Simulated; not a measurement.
**MnHg: further runs on the relaxed cell**

Aim: for MnHg, relax it again with other functionals.

Computed with an electronic-structure code (DFT PBE, scalar-relativistic, plane waves, PAW, unless a step's input says otherwise).

2 further runs of the same task are left out: 2 set aside as unsound or not needed.

### 1 The starting structure

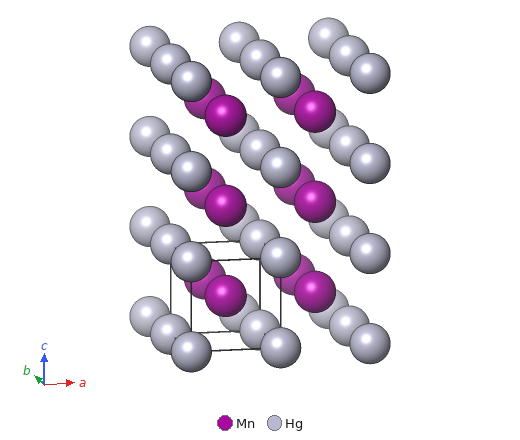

The starting structure, seen slightly off an axis (manganese purple, mercury light grey). 2×2×3 cells are drawn. Atoms on the faces are drawn again on the opposite ones.

Coordinates:

```cif
data_structure
_symmetry_space_group_name_H-M 'Pm-3m'
_symmetry_Int_Tables_number 221
_cell_length_a 3.3241
_cell_length_b 3.3241
_cell_length_c 3.3241
_cell_angle_alpha 90.000
_cell_angle_beta 90.000
_cell_angle_gamma 90.000
_cell_volume 36.73
loop_
_atom_site_label
_atom_site_type_symbol
_atom_site_symmetry_multiplicity
_atom_site_Wyckoff_symbol
_atom_site_fract_x
_atom_site_fract_y
_atom_site_fract_z
_atom_site_occupancy
Mn1 Mn 1 b 0.50000 0.50000 0.50000 1
Hg1 Hg 1 a 0.00000 0.00000 0.00000 1
```

This cell was relaxed beforehand with the same method: volume 18.37 Å³/atom, gap on the mesh none (metal), site moments up to 3.9 μB.

### 2 The cell under LDA

Input file input.yaml:

```yaml
crystal:
  lattice:
    - [3.3220468129, 0.0, 0.0]
    - [0.0, 3.3220468129, 0.0]
    - [0.0, 0.0, 3.3283166955]
  atoms:
    - { symbol: Mn, position: [0.5, 0.5, 0.5], spin: 4.3 }
    - { symbol: Hg, position: [0.0, 0.0, 0.0] }
basis:
  ecutwfc: 420
kpoints:
  mp_grid: { grid: [12, 12, 12] }
hamiltonian:
  xc: lda
scf:
  occupations: { method: gaussian, width: 0.1 }
output:
  forces: true
  stress: true
  eigenvalues: true
  populations: true
magnetization:
  spin_polarized: true
relax:
  adjacent_minimum: "off"
  f_tol: 0.005
  max_steps: 50
  cell: { stress_tol: 0.05 }
```

On the command line:

```sh
dft run input.yaml --threads 1 --pin off --max-ram 2560MiB --backend cpu --events-out ev --progress --plain --runs-dir out
```

The log of the run:

```text
Warning: RAYON_NUM_THREADS=1 ignored (pool sized by the plan → 1); use --threads N
Engine: dft, x86_64-unknown-linux-gnu
Pseudopotentials: kind: paw
Pseudopotential: Mn, paw, valence charge 15, recommended cutoff 420 eV (normal), Mn.paw
Pseudopotential: Hg, paw, valence charge 20, recommended cutoff 420 eV (normal), Hg.paw
Functional definition: SPW92
  exchange = slater_x
  correlation = pw_c
Crystal: 2 atoms, lattice volume = 36.731 Å³
Basis set: ecut = 420 eV, 739 PW (Γ)
Bands: 24, of which v1, the nominal top of the filled ones, is band 18 counted from 1 (17 counted from 0)
Symmetry: 16 space group operations
Space group: P4/mmm (ITA 123), of the structure as read, at distance tolerance 3.3e-5 Å
Magnetic group: BNS 123.339 (UNI 999), of the structure as read, at distance tolerance 3.3e-5 Å
k-points: 196 of 1728
Non-local potential: Mn, projectors of the file, l = 0: 3, l = 1: 2, l = 2: 3, l = 3: 1
Non-local potential: Hg, projectors of the file, l = 0: 3, l = 1: 2, l = 2: 2, l = 3: 1
PAW form: soft (Blöchl's): semilocal exchange-correlation on the pseudo side does not see the compensation charge
PAW frozen core: Mn, regenerated for the run's functional, and the local potential with it (the file was generated under x = pbe(κ = 0.804, μ = 0.2195149727645171), c = pbe(β = 0.06672455060314922))
PAW frozen core: Hg, regenerated for the run's functional, and the local potential with it (the file was generated under x = pbe(κ = 0.804, μ = 0.2195149727645171), c = pbe(β = 0.06672455060314922))
PAW one-centre angular grid: Mn, 590 points (default); XC on 64 Gauss nodes
PAW one-centre angular grid: Hg, 590 points (default); XC on 64 Gauss nodes
Initial density: superposition of atomic densities (chi_scale 0.1, normalization cell)
Starting moments: Σ|m| = 4.3 μB on 1 of 2 sites
Initial wavefunctions: pseudopotential atomic-orbital guess
Functional: x = slater, c = lda
SCF iter   1: F=—  HF=-17362.443187 eV  |F-HF|=—  |Δ(HF+E_count)|=         —  Δρ=3.14e-2 (↑2.83e-2 ↓3.14e-2)  dr2=1.85e0  dr2_m=1.09e-2  M=4.029 μB ∫|m|=4.166 μB  β_m=0.30  ethr=3.10e-3  ⟨swp⟩=4.5  Hψ=34085  notcnv=0
Mixer restart at iter 1: flushing history
preconditioner: auto → Kerker (q_TF=auto, 2.706 Å⁻¹)  [metal: Δε(μ)=0.000 eV  Ē_g=9.773 eV  σ=0.100 eV  W_gap=0.00  n_scr=18 (ndim 8)  ℏωp=26.7 eV  f_vac=0.000  D(μ)=1.71/eV (n_scr^D=18)]
spin=Collinear: Kerker preconditioning applied to the charge; magnetization (m = ρ↑ − ρ↓) channel mixes plain (no charge-response kernel on spin).
SCF iter   2: F=—  HF=-17362.531111 eV  |F-HF|=—  |Δ(HF+E_count)|=   8.79e-2  Δρ=2.19e-2 (↑1.71e-2 ↓2.19e-2)  dr2=8.85e-1  dr2_m=8.24e-3  M=3.986 μB ∫|m|=4.137 μB  β_m=0.57  ethr=3.10e-3  ⟨swp⟩=2.0  Hψ=14417  notcnv=0  defer=571
SCF iter   3: F=—  HF=-17362.619149 eV  |F-HF|=—  |Δ(HF+E_count)|=   8.80e-2  Δρ=9.40e-3 (↑4.99e-3 ↓9.40e-3)  dr2=9.74e-2  dr2_m=6.30e-3  M=3.876 μB ∫|m|=4.058 μB  β_m=0.77  ethr=2.53e-3  ⟨swp⟩=2.2  Hψ=14926  notcnv=0  defer=569
SCF iter   4: F=—  HF=-17362.611483 eV  |F-HF|=—  |Δ(HF+E_count)|=         —  Δρ=1.27e-2 (↑1.27e-2 ↓2.70e-3)  dr2=3.67e-2  dr2_m=1.22e-2  M=3.782 μB ∫|m|=3.976 μB  β_m=0.77  ethr=2.78e-4  ⟨swp⟩=2.2  Hψ=16219  notcnv=0  defer=562
Mixer restart at iter 4: flushing history
SCF iter   5: F=—  HF=-17362.615750 eV  |F-HF|=—  |Δ(HF+E_count)|=   4.27e-3  Δρ=6.72e-3 (↑6.72e-3 ↓1.12e-3)  dr2=1.42e-2  dr2_m=3.17e-3  M=3.824 μB ∫|m|=4.013 μB  β_m=0.64  ethr=1.05e-4  ⟨swp⟩=2.0  Hψ=18086  notcnv=0  defer=558
SCF iter   6: F=—  HF=-17362.606688 eV  |F-HF|=—  |Δ(HF+E_count)|=   9.06e-3  Δρ=1.23e-3 (↑1.23e-3 ↓1.12e-3)  dr2=1.21e-3  dr2_m=4.56e-6  M=3.815 μB ∫|m|=4.005 μB  β_m=0.80  ethr=4.07e-5  ⟨swp⟩=2.0  Hψ=18300  notcnv=0  defer=562
SCF iter   7: F=—  HF=-17362.607379 eV  |F-HF|=—  |Δ(HF+E_count)|=   6.91e-4  Δρ=6.41e-4 (↑3.64e-4 ↓6.41e-4)  dr2=6.10e-5  dr2_m=7.51e-5  M=3.826 μB ∫|m|=4.014 μB  β_m=0.90  ethr=3.46e-6  ⟨swp⟩=2.0  Hψ=15044  notcnv=0  defer=562
SCF iter   8: F=—  HF=-17362.607397 eV  |F-HF|=—  |Δ(HF+E_count)|=   1.78e-5  Δρ=1.24e-4 (↑1.05e-4 ↓1.24e-4)  dr2=2.59e-6  dr2_m=3.62e-6  M=3.828 μB ∫|m|=4.016 μB  β_m=0.95  ethr=1.74e-7  ⟨swp⟩=1.9  Hψ=10764  notcnv=0  defer=561
SCF iter   9: F=—  HF=-17362.607398 eV  |F-HF|=—  |Δ(HF+E_count)|=   3.92e-7  Δρ=1.84e-5 (↑1.84e-5 ↓1.49e-5)  dr2=1.98e-7  dr2_m=4.36e-8  M=3.828 μB ∫|m|=4.016 μB  β_m=0.90  ethr=7.41e-9  ⟨swp⟩=2.1  Hψ=13236  notcnv=0  defer=561
SCF iter  10: F=-17362.607398 eV  HF=-17362.607398 eV  |F-HF|=4.88e-9  |Δ(HF+E_count)|=   3.04e-8  Δρ=2.95e-6 (↑2.95e-6 ↓2.76e-6)  dr2=1.45e-8  dr2_m=1.99e-10  M=3.828 μB ∫|m|=4.016 μB  ethr=2.86e-10  ⟨swp⟩=6.6  Hψ=40797  notcnv=0
SCF 1 converged in 10 iterations: F = -17362.607398 eV  dr2 = 1.45e-8
relax step   1: F+E_penalty+E_count = -17362.60739761 eV  Δ(F+E_penalty+E_count) = +0.000e0 eV  max|allowed force component| = 3.254e-29 eV/Å  Δτ_max = 0.0000 Å  P = -10.125 GPa  Ω = 36.731 Å³  (10 SCF iters, dr2 threshold 1.00e-7 eV, accepted)
Crystal: 2 atoms, lattice volume = 31.618 Å³
Basis set: ecut = 420 eV, 619 PW (Γ)
Initial density: handed on by an earlier stage of this run
Starting moments: Σ|m| = 4.3 μB on 1 of 2 sites; this step starts from the density that it was given
Initial wavefunctions: those handed on with the density
iter 1 solved again at ethr=3.58e-4 eV; its pass at ethr=3.10e-3 eV (dr2=1.25e-1 eV) is discarded
SCF iter   1: F=—  HF=-17362.799390 eV  |F-HF|=—  |Δ(HF+E_count)|=         —  Δρ=2.75e-2 (↑2.74e-2 ↓2.75e-2)  dr2=1.26e-1  dr2_m=2.00e-1  M=3.427 μB ∫|m|=3.595 μB  β_m=0.30  ethr=3.58e-4  ⟨swp⟩=1.0  Hψ=47018  notcnv=0
preconditioner: auto → none  [metal: Δε(μ)=0.008 eV  Ē_g=11.207 eV  σ=0.100 eV  W_gap=0.04  n_scr=6 (ndim 8)  ℏωp=28.8 eV  f_vac=0.000  D(μ)=2.21/eV (n_scr^D=26)]
SCF iter   2: F=—  HF=-17362.777314 eV  |F-HF|=—  |Δ(HF+E_count)|=   2.21e-2  Δρ=2.14e-2 (↑2.14e-2 ↓1.83e-2)  dr2=1.26e-2  dr2_m=1.11e-1  M=3.410 μB ∫|m|=3.583 μB  β_m=0.52  ethr=3.58e-4  ⟨swp⟩=2.0  Hψ=15349  notcnv=0
SCF iter   3: F=—  HF=-17362.780871 eV  |F-HF|=—  |Δ(HF+E_count)|=   3.56e-3  Δρ=1.07e-2 (↑4.22e-3 ↓1.07e-2)  dr2=6.96e-2  dr2_m=5.00e-3  M=3.389 μB ∫|m|=3.571 μB  β_m=0.46  ethr=3.60e-5  ⟨swp⟩=2.0  Hψ=20906  notcnv=0  defer=567
SCF iter   4: F=—  HF=-17362.779836 eV  |F-HF|=—  |Δ(HF+E_count)|=   1.04e-3  Δρ=6.92e-3 (↑6.92e-3 ↓2.16e-3)  dr2=6.23e-3  dr2_m=5.66e-3  M=3.348 μB ∫|m|=3.531 μB  β_m=0.41  ethr=3.60e-5  ⟨swp⟩=2.0  Hψ=17833  notcnv=0  defer=551
SCF iter   5: F=—  HF=-17362.777296 eV  |F-HF|=—  |Δ(HF+E_count)|=   2.54e-3  Δρ=6.15e-4 (↑5.83e-4 ↓6.15e-4)  dr2=7.78e-5  dr2_m=6.86e-5  M=3.345 μB ∫|m|=3.530 μB  β_m=0.65  ethr=1.78e-5  ⟨swp⟩=2.0  Hψ=14077  notcnv=0  defer=117
SCF iter   6: F=—  HF=-17362.777271 eV  |F-HF|=—  |Δ(HF+E_count)|=   2.56e-5  Δρ=8.46e-5 (↑8.46e-5 ↓5.56e-5)  dr2=7.56e-7  dr2_m=1.24e-6  M=3.340 μB ∫|m|=3.526 μB  β_m=0.72  ethr=2.22e-7  ⟨swp⟩=2.0  Hψ=15595  notcnv=0  defer=117
SCF iter   7: F=—  HF=-17362.777271 eV  |F-HF|=—  |Δ(HF+E_count)|=   2.36e-7  Δρ=1.44e-5 (↑1.44e-5 ↓1.37e-5)  dr2=6.67e-8  dr2_m=4.14e-8  M=3.340 μB ∫|m|=3.526 μB  β_m=0.86  ethr=2.16e-9  ⟨swp⟩=2.1  Hψ=15917  notcnv=0  defer=117
SCF iter   8: F=-17362.777271 eV  HF=-17362.777271 eV  |F-HF|=2.50e-8  |Δ(HF+E_count)|=   5.91e-8  Δρ=5.75e-6 (↑5.75e-6 ↓4.15e-6)  dr2=2.56e-8  dr2_m=3.49e-10  M=3.340 μB ∫|m|=3.526 μB  ethr=1.91e-10  ⟨swp⟩=5.3  Hψ=33339  notcnv=0
SCF 2 converged in 8 iterations: F = -17362.777271 eV  dr2 = 2.56e-8
relax step   2: F+E_penalty+E_count = -17362.77727067 eV  Δ(F+E_penalty+E_count) = -1.699e-1 eV  max|allowed force component| = 2.726e-28 eV/Å  Δτ_max = 0.0000 Å  P = +1.361 GPa  Ω = 31.618 Å³  energy of the carried Pulay correction = +1.508e-3 eV  (8 SCF iters, dr2 threshold 2.00e-7 eV, accepted)
Crystal: 2 atoms, lattice volume = 32.148 Å³
iter 1 solved again at ethr=3.91e-6 eV; its pass at ethr=3.10e-3 eV (dr2=1.37e-3 eV) is discarded
SCF iter   1: F=—  HF=-17362.778060 eV  |F-HF|=—  |Δ(HF+E_count)|=         —  Δρ=3.69e-3 (↑3.69e-3 ↓2.43e-3)  dr2=1.43e-3  dr2_m=2.53e-3  M=3.377 μB ∫|m|=3.567 μB  β_m=0.65  ethr=3.91e-6  ⟨swp⟩=1.6  Hψ=45160  notcnv=0
preconditioner: auto → none  [metal: Δε(μ)=0.002 eV  Ē_g=11.257 eV  σ=0.100 eV  W_gap=0.01  n_scr=6 (ndim 8)  ℏωp=28.5 eV  f_vac=0.000  D(μ)=2.32/eV (n_scr^D=26)]
SCF iter   2: F=—  HF=-17362.777923 eV  |F-HF|=—  |Δ(HF+E_count)|=   1.37e-4  Δρ=1.43e-3 (↑7.65e-4 ↓1.43e-3)  dr2=8.92e-4  dr2_m=1.06e-4  M=3.375 μB ∫|m|=3.564 μB  β_m=0.46  ethr=3.91e-6  ⟨swp⟩=2.0  Hψ=15904  notcnv=0
SCF iter   3: F=—  HF=-17362.778079 eV  |F-HF|=—  |Δ(HF+E_count)|=   1.56e-4  Δρ=1.40e-3 (↑1.40e-3 ↓1.03e-3)  dr2=4.16e-5  dr2_m=4.25e-4  M=3.385 μB ∫|m|=3.574 μB  β_m=0.59  ethr=2.55e-6  ⟨swp⟩=2.0  Hψ=15666  notcnv=0
SCF iter   4: F=—  HF=-17362.778363 eV  |F-HF|=—  |Δ(HF+E_count)|=   2.84e-4  Δρ=5.39e-4 (↑3.23e-4 ↓5.39e-4)  dr2=2.60e-4  dr2_m=7.05e-6  M=3.390 μB ∫|m|=3.577 μB  β_m=0.48  ethr=1.19e-7  ⟨swp⟩=2.0  Hψ=16256  notcnv=0
SCF iter   5: F=—  HF=-17362.778426 eV  |F-HF|=—  |Δ(HF+E_count)|=   6.26e-5  Δρ=1.85e-4 (↑1.13e-4 ↓1.85e-4)  dr2=1.07e-5  dr2_m=4.21e-6  M=3.395 μB ∫|m|=3.582 μB  β_m=0.74  ethr=1.19e-7  ⟨swp⟩=2.0  Hψ=15763  notcnv=0
SCF iter   6: F=—  HF=-17362.778472 eV  |F-HF|=—  |Δ(HF+E_count)|=   4.69e-5  Δρ=2.14e-5 (↑2.14e-5 ↓1.63e-5)  dr2=5.94e-8  dr2_m=8.75e-8  M=3.399 μB ∫|m|=3.586 μB  β_m=0.82  ethr=3.05e-8  ⟨swp⟩=2.1  Hψ=14988  notcnv=0
SCF iter   7: F=-17362.778473 eV  HF=-17362.778473 eV  |F-HF|=7.83e-9  |Δ(HF+E_count)|=   1.01e-7  Δρ=4.94e-6 (↑2.89e-6 ↓4.94e-6)  dr2=1.06e-8  dr2_m=2.93e-9  M=3.399 μB ∫|m|=3.586 μB  ethr=1.70e-10  ⟨swp⟩=2.7  Hψ=33109  notcnv=0
SCF 3 converged in 7 iterations: F = -17362.778473 eV  dr2 = 1.06e-8
relax step   3: F+E_penalty+E_count = -17362.77847258 eV  Δ(F+E_penalty+E_count) = -1.202e-3 eV  max|allowed force component| = 3.550e-30 eV/Å  Δτ_max = 0.0000 Å  P = -0.496 GPa  Ω = 32.148 Å³  energy of the carried Pulay correction = +1.342e-3 eV  (7 SCF iters, dr2 threshold 2.00e-7 eV, accepted)
[... 11 lines left out ...]
relax step   4: F+E_penalty+E_count = -17362.77874842 eV  Δ(F+E_penalty+E_count) = -2.758e-4 eV  max|allowed force component| = 2.544e-29 eV/Å  Δτ_max = 0.0000 Å  P = -0.018 GPa  Ω = 32.005 Å³  energy of the carried Pulay correction = +1.386e-3 eV  (7 SCF iters, dr2 threshold 2.00e-7 eV, accepted)
Initial wavefunctions: pseudopotential atomic-orbital guess (no wavefunctions were taken with the density)
iter 1 solved again at ethr=2.85e-8 eV; its pass at ethr=3.10e-3 eV (dr2=9.96e-6 eV) is discarded
SCF iter   1: F=—  HF=-17362.777476 eV  |F-HF|=—  |Δ(HF+E_count)|=         —  Δρ=1.69e-4 (↑1.41e-4 ↓1.69e-4)  dr2=7.35e-6  dr2_m=7.86e-7  M=3.383 μB ∫|m|=3.570 μB  β_m=0.65  ethr=2.85e-8  ⟨swp⟩=3.0  Hψ=63331  notcnv=0
preconditioner: auto → none  [metal: Δε(μ)=0.001 eV  Ē_g=11.276 eV  σ=0.100 eV  W_gap=0.01  n_scr=6 (ndim 8)  ℏωp=28.6 eV  f_vac=0.000  D(μ)=2.30/eV (n_scr^D=26)]
SCF iter   2: F=—  HF=-17362.777478 eV  |F-HF|=—  |Δ(HF+E_count)|=   2.15e-6  Δρ=1.53e-4 (↑1.53e-4 ↓5.27e-5)  dr2=4.47e-6  dr2_m=2.13e-6  M=3.382 μB ∫|m|=3.569 μB  β_m=0.45  ethr=2.10e-8  ⟨swp⟩=2.2  Hψ=14641  notcnv=0
SCF iter   3: F=—  HF=-17362.777477 eV  |F-HF|=—  |Δ(HF+E_count)|=   3.72e-7  Δρ=4.39e-5 (↑3.96e-5 ↓4.39e-5)  dr2=4.76e-7  dr2_m=5.44e-8  M=3.382 μB ∫|m|=3.569 μB  β_m=0.47  ethr=1.28e-8  ⟨swp⟩=2.0  Hψ=15189  notcnv=0
SCF iter   4: F=—  HF=-17362.777478 eV  |F-HF|=—  |Δ(HF+E_count)|=   2.57e-7  Δρ=1.45e-5 (↑1.28e-5 ↓1.45e-5)  dr2=4.84e-8  dr2_m=9.12e-9  M=3.382 μB ∫|m|=3.569 μB  β_m=0.51  ethr=1.36e-9  ⟨swp⟩=1.6  Hψ=10742  notcnv=0
SCF iter   5: F=—  HF=-17362.777478 eV  |F-HF|=—  |Δ(HF+E_count)|=   2.25e-7  Δρ=9.39e-6 (↑6.36e-6 ↓9.39e-6)  dr2=1.69e-8  dr2_m=1.14e-8  M=3.383 μB ∫|m|=3.570 μB  β_m=0.75  ethr=1.38e-10  ⟨swp⟩=2.3  Hψ=14275  notcnv=0
SCF iter   6: F=—  HF=-17362.777478 eV  |F-HF|=—  |Δ(HF+E_count)|=   1.82e-7  Δρ=7.81e-6 (↑7.81e-6 ↓6.77e-6)  dr2=5.71e-9  dr2_m=1.40e-8  M=3.383 μB ∫|m|=3.570 μB  β_m=0.88  ethr=4.84e-11  ⟨swp⟩=2.0  Hψ=15759  notcnv=0
SCF iter   7: F=—  HF=-17362.777478 eV  |F-HF|=—  |Δ(HF+E_count)|=   8.27e-8  Δρ=2.25e-6 (↑2.25e-6 ↓5.80e-7)  dr2=8.79e-10  dr2_m=4.49e-10  M=3.383 μB ∫|m|=3.570 μB  β_m=0.89  ethr=1.63e-11  ⟨swp⟩=2.2  Hψ=15268  notcnv=0
SCF iter   8: F=—  HF=-17362.777478 eV  |F-HF|=—  |Δ(HF+E_count)|=  1.56e-10  Δρ=2.03e-7 (↑2.03e-7 ↓8.93e-8)  dr2=9.22e-12  dr2_m=3.54e-12  M=3.383 μB ∫|m|=3.570 μB  β_m=0.94  ethr=2.51e-12  ⟨swp⟩=1.9  Hψ=11010  notcnv=0
SCF iter   9: F=-17362.777478 eV  HF=-17362.777478 eV  |F-HF|=7.28e-12  |Δ(HF+E_count)|=  1.09e-11  Δρ=4.75e-8 (↑1.27e-8 ↓4.75e-8)  dr2=5.79e-13  dr2_m=1.03e-13  M=3.383 μB ∫|m|=3.570 μB  ethr=1.00e-12  ⟨swp⟩=3.3  Hψ=34384  notcnv=0
SCF 5 converged in 9 iterations: F = -17362.777478 eV  dr2 = 5.79e-13
relax step   5: F+E_penalty+E_count = -17362.77747814 eV  Δ(F+E_penalty+E_count) = +1.270e-3 eV  max|allowed force component| = 1.952e-29 eV/Å  Δτ_max = 0.0000 Å  P = -0.028 GPa  Ω = 32.005 Å³  stress off target by 2.97e-2 GPa  SCF on the basis re-selected at this cell (its energy is not comparable with the rows above)  (9 SCF iters)
basis re-selected at this cell: Δ(F+E_penalty+E_count) = +1.270e-3 eV, ΔP = -0.010 GPa vs the last step (what re-selecting the basis moved, of the pressure what is left beyond the Pulay correction that the steps carried, after the strain that the cell walked since its last selection, with what the two solves' SCF thresholds leave and, on support functions, any second-order correction that the steps lacked; it is no measure of the basis error at this ecutwfc). This SCF's stress stands 2.97e-2 GPa from its target on what of the cell is left free (relax.cell.stress_tol is 5.00e-2 GPa) and its largest allowed force component is 1.95e-29 eV/Å (relax.f_tol is 5.00e-3 eV/Å): within both
SCF converged after 9 iterations
Magnetization: 3.3829 μB (19.1914 up, 15.8086 down)
Absolute magnetization: 3.5757 μB (∫|ρ↑−ρ↓|, with the PAW one-centre terms)
Spin contamination: 0.0996 ħ² per cell (⟨S²⟩ above its minimum at these occupations)
Per-site moments (μB) at R_I (Å): [(3.3363679552849472, 1.1342136750022982), (-0.014295605194193022, 1.1342136750022982)]
Free energy (F): -17362.777478 eV
Harris-Foulkes:  -17362.777478 eV  (|F-HF|=7.28e-12)
Internal energy: -17362.765959 eV  (E = F + TS)
E sigma→0 (E₀):  -17362.771719 eV
Entropy (-TS):   -0.011519 eV (-5.759 meV/atom)
Fermi energy:    18.359216 eV
--- Per-component energies (eV) ---
  E_band       = -516.477637
  E_kinetic    = 910.616949
  E_local      = -3919.790426  (includes V_loc(G=0)·N_el)
  E_nonlocal   = 330.222141
  E_hartree    = 1660.723167
  E_xc         = -332.789699
  E_vxc        = -408.526528  (∫ρ·V_xc dr)
  E_paw        = -10900.286806  (= ΣΔE_a)
  E_vpaw       = -750.446965  (= ΣTr[D̂ρ^β])
  E_aug_tail   = 0.000865  (compensation charges beyond the density's cutoff)
  E_ewald      = -5112.422195
  E_core_change = 0.960046  (= ΣΔE_core)
  E_smearing   = -0.011519  (= −TS)
  E_closure    = 0.000000  (closes the sum)
  Σ components = -17362.777478   (vs F -17362.777478, Δ=0.00e0)
--- Forces (eV/Å), atoms counted from 1 ---
  atom   1  Mn    -0.00000000     0.00000000     0.00000000
  atom   2  Hg    -0.00000000    -0.00000000     0.00000000
  max |Σ_I F_I| component: 3.67e-29 eV/Å
--- Stress (GPa, compression-positive) ---
       -0.026984       0.000000       0.000000
        0.000000      -0.026984       0.000000
        0.000000       0.000000      -0.029701
  P = ⅓ Tr σ = -0.0279 GPa (-0.279 kbar)
--- Band table (eV; the first three rows and the last of 392) ---
  k-point 0 ↑: bands = ["-97.4131", "-61.6096", "-45.6824", "-45.6821", "-45.6821", "-30.7209", "-30.7184", "-30.7184", "7.9471", "9.6449", "9.6480", "11.1663", "11.1663", "11.1720", "16.0466", "16.0503", "17.0457", "17.0457", "17.0468", "23.7602", "23.8135", "23.8135", "29.0499", "31.0619"]
  k-point 1 ↑: bands = ["-97.4131", "-61.6095", "-45.6839", "-45.6820", "-45.6820", "-30.7230", "-30.7183", "-30.7183", "8.0677", "9.6688", "9.7120", "11.1386", "11.1386", "11.1851", "16.0116", "16.0640", "16.9603", "16.9603", "17.0262", "22.9267", "24.0676", "24.0676", "29.5001", "31.0694"]
  k-point 2 ↑: bands = ["-97.4130", "-61.6092", "-45.6879", "-45.6817", "-45.6817", "-30.7287", "-30.7181", "-30.7181", "8.4088", "9.7357", "9.9106", "11.0635", "11.0635", "11.2214", "15.9143", "16.0818", "16.7475", "16.7475", "16.9694", "21.2604", "24.7795", "24.7795", "29.8158", "30.9998"]
  k-point 195 ↓: bands = ["-97.3878", "-58.1408", "-45.6769", "-45.6769", "-45.6764", "-27.3807", "-27.3801", "-27.3801", "9.9872", "9.9922", "9.9922", "12.0098", "12.0160", "16.4890", "16.4896", "16.4896", "19.4974", "20.3194", "20.3246", "24.7531", "24.7531", "24.7688", "24.8744", "24.8744"]
--- Relaxed structure (4 steps of the walk, 4 accepted, 1 SCFs on fresh bases) ---
  F+E_penalty+E_count = -17362.77747814 eV   max|allowed force component| = 1.952e-29 eV/Å   (the final SCF, on the basis selected at the relaxed cell)
  cell:  # Å, volume = 32.0052 Å³
    - [3.1731198222170036, -1.7322478457962967e-33, 0.0]
    - [-1.7322478457962967e-33, 3.1731198222170036, 0.0]
    - [0.0, 0.0, 3.1786817707405093]
  atoms:
    - { symbol: Mn, position: [0.5, 0.5, 0.49999999999999994] }
    - { symbol: Hg, position: [1.4493549104339566e-35, -3.626925740221693e-36, 0.0] }
--- Löwdin populations: 2 sites ---
  site symbol       q [e]    m [muB]
     0     Mn     14.9875     3.5001
     1     Hg     19.2552     0.0063
  spilling = 0.021639 (of n_electrons = 35.000000)
```

Run time: 76 s. Hardware: 1 thread of Intel Xeon Platinum 8488C (Sapphire Rapids), shared host; peak memory 0.67 GiB.

The steps of the relaxation:

```
step  E - E(step 1) (eV/cell)  largest force component (eV/Å)  pressure (GPa)  volume (Å³)
   1                   0.0000                          0.0000          -10.13        36.73
   2                  -0.1699                          0.0000            1.36        31.62
   3                  -0.1711                          0.0000           -0.50        32.15
   4                  -0.1714                          0.0000           -0.02        32.01
   5                  -0.1701                          0.0000           -0.03        32.01
```

Step 1 is the start. Step 5 repeats the geometry before it on a plane-wave basis chosen anew for that cell, so its energy need not be comparable with the rows above.

|  | before | after | change |
| --- | --- | --- | --- |
| a (Å) | 3.322 | 3.173 | -4.5 % |
| b (Å) | 3.322 | 3.173 | -4.5 % |
| c (Å) | 3.328 | 3.179 | -4.5 % |
| volume (Å³/atom) | 18.37 | 16.00 | -12.9 % |
| shortest distance (Å) | 2.879 | 2.750 | -4.5 % |
| space group (0.01 Å) | Pm-3m | Pm-3m | same |

By site:

```tsv
atom	moment in the atom's sphere (μB)	Löwdin electrons
Mn1	3.34	14.99
Hg2	-0.01	19.26
```

The Löwdin counts miss 0.76 of the 35 electrons, which the atomic orbitals do not span, so they are no charges.

(Part 1 of 3 ends here.)
